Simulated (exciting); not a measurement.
Na2TiO3, space group Immm, Ti L₂,₃ edge of atom 1, with 4 O at 2.00 Å and 2 O at 2.13 Å (distorted octahedral, site symmetry mmm); the tensor is averaged over the atoms equivalent by symmetry. Method: exciting, all-electron LAPW+lo, LDA, spinor conduction states, exchange and screened direct term (singlet BSE), 2×2×2 shifted k points, 16 conduction spinor bands, |G+q| up to 4.5 bohr⁻¹ (4.6 in the exchange term), full RPA screening with nempty = 54, Lorentzian half width 0.25 eV.

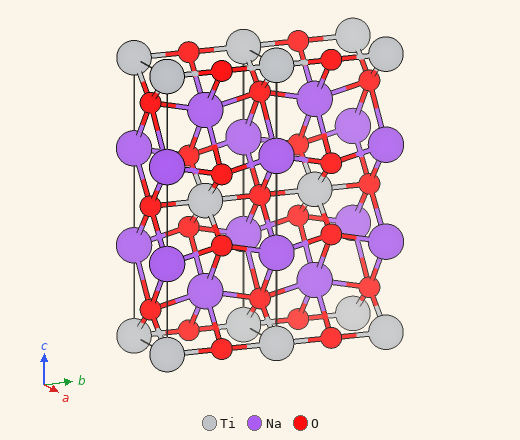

The structure (titanium light grey, sodium purple, oxygen red). 1×2×1 conventional cells are drawn. Some periodic images of atoms are drawn too.

```xyz
6
Lattice="-1.5142 2.1264 5.1260 1.5142 -2.1264 5.1260 1.5142 2.1264 -5.1260" Properties=species:S:1:pos:R:3 pbc="T T T"
Ti    0.0000    0.0000    0.0000
Na    0.0000    0.0000    3.3394
Na    0.0000    0.0000    6.9127
O     0.0000    2.1264    0.0000
O     0.0000    2.1264    3.8138
O     1.5142    0.0000    1.3123
```

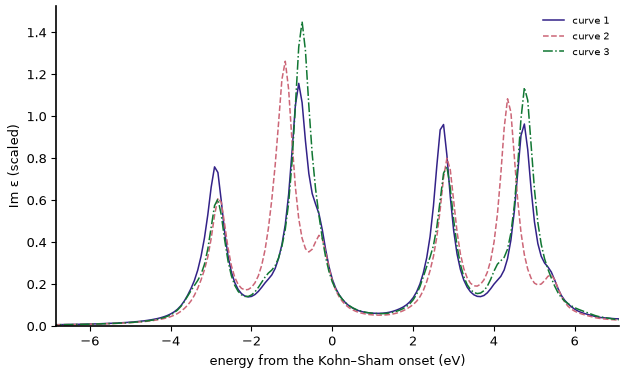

Energy from the Kohn–Sham onset, core level to the lowest empty state found on the meshes used; scaled to the maximum of the polarisation mean.

The curves are the diagonal elements of Im ε for ε ∥ a, ∥ b and ∥ c. Which is which?

Curve 1: ε ∥ c, maxima -0.8 eV (1.16), 2.8 eV (0.96) and 4.8 eV (0.96); 1 lower ones aren't listed. Curve 2: ε ∥ b, maxima -1.2 eV (1.26), 2.8 eV (0.80) and 4.3 eV (1.08); 3 lower ones aren't listed. Curve 3: ε ∥ a, maxima -0.7 eV (1.45), 2.8 eV (0.76) and 4.8 eV (1.14); 1 lower ones aren't listed.

Wall times in the study that this comes from, which may hold more runs than are used here (exciting, LDA, LAPW, spin-orbit, Na2TiO3, 6 atoms), all on 8 MPI ranks of Arm Neoverse V1, shared host:

| run | k-mesh | empty bands | runs | wall time |
| --- | --- | --- | --- | --- |
| SCF | 2×4×4 | – | 2 | 1.9 to 2 min each |
| core-level BSE | 2×2×2 | 16 | 1 | 44 min |

Each time is that of one step. Some steps read the files of earlier runs, which need not all be listed here.

[Banner, clock and machine lines of the logs are left out without a mark of their own.]

[Logs are printed without paths, hosts, clocks, repeated set-up lines and the standing remarks that a program may print on its own settings, such as how far it seeks lower states.]

[Hosts, paths, dates, database ids (printed as entryN), source tags and the programs' standing remarks are cut or masked in the printed files.]
